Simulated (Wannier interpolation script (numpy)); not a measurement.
# Spin Hall conductivity of AlIr

AlIr, cubic, space group Pm3̄m (No. 221), a = 2.995 Å. PBEsol with spin–orbit coupling in the unnamed code, Wannier interpolation from 5 × 5 × 5 to 85 × 85 × 85 k-points, with Fermi occupations at 300 K. In σ^z_xy the upper letter is the direction of the spin, the lower ones those of current and field. The unit, (ħ/e) S/cm, gives half the numbers of ħ/2e. In this cubic crystal one number holds for every such set of perpendicular axes, up to the sign.

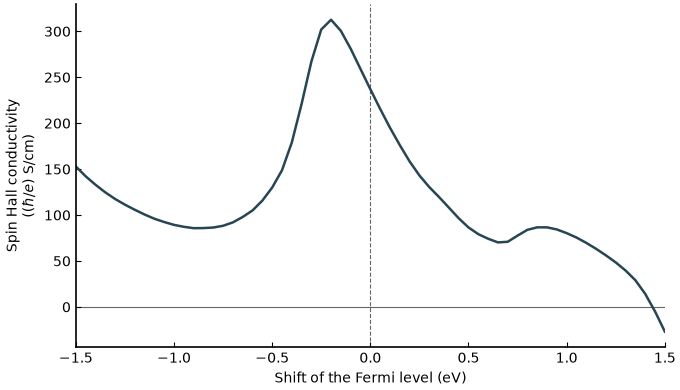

The spin Hall conductivity of the neutral crystal, at zero shift, is 237 (ħ/e) S/cm. A shift by up to 0.1 eV either way takes it anywhere between 195 and 281 (ħ/e) S/cm. The curve crosses zero at about +1.45 eV. The curve lies farthest from zero at −0.20 eV, with 313 (ħ/e) S/cm. Other potentials or Wannier functions can move such values by a tenth or more. Small kinks in the curve can come from the finite mesh. The horizontal axis shifts the Fermi level through fixed bands, a rough stand-in for doping or alloying. What impurities add to the effect isn't part of this sum. Whether AlIr takes this structure at room conditions isn't tested here.

Unless a measurement is named, the values are calculated.

Run time: 40 s on 2 threads of Arm Neoverse V1, shared host (Wannier interpolation script, sums over meshes up to 85×85×85, PBEsol, spin-orbit, AlIr, 2 atoms, k-mesh 5×5×5, cutoff 420 eV). The earlier runs whose files it reads are not counted.
